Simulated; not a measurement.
# KLuS₂: band gap by functional

KLuS₂, trigonal, space group R3̄m (No. 166), with a = 3.949 Å and c = 21.871 Å. Every run used the same cell, in the unnamed code. The cell is the measured one.

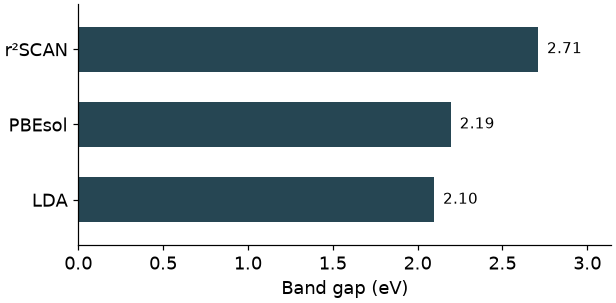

LDA gives the smallest gap, 2.10 eV, and r²SCAN the largest, 2.71 eV. All place the valence top at Γ and the conduction bottom at F.

Unless a measurement is named, the values are calculated.

Wall times in the study that this comes from, which may hold more runs than are used here (PBEsol, KLuS2, 4 atoms), all on 2 threads of Intel Xeon Platinum 8488C (Sapphire Rapids), shared host:

| program | run | k-mesh | cutoff | dense mesh | runs | wall time |
| --- | --- | --- | --- | --- | --- | --- |
| unnamed code | SCF | 6×6×6 | 420 eV | – | 1 | 3.7 s |
| unnamed code | relaxation of atoms | 9×9×9 | 420 eV | – | 1 | 21 s |
| unnamed code | SCF | 9×9×9 | 420 eV | – | 1 | 36 s |
| unnamed code | SCF, dense-mesh levels and bands, from a saved state | 9×9×9 | 420 eV | 18×18×18 | 1 | 26 s |
| unnamed code | SCF and states at listed k-points, from a saved state | 9×9×9 | 420 eV | – | 1 | 7.6 s |
| BoltzTraP2 | BoltzTraP2 interpolation and integration | – | – | 18×18×18 | 1 | 12 s |
| unnamed code | relaxation of atoms and states at listed k-points | 6×6×6 | 420 eV | – | 6 | 8.8 to 18 s each |
| unnamed code | relaxation of atoms | 6×6×6 | 420 eV | – | 1 | 17 s |
| unnamed code | DFPT phonons | 9×9×9 | 420 eV | – | 1 | 7.2 min |
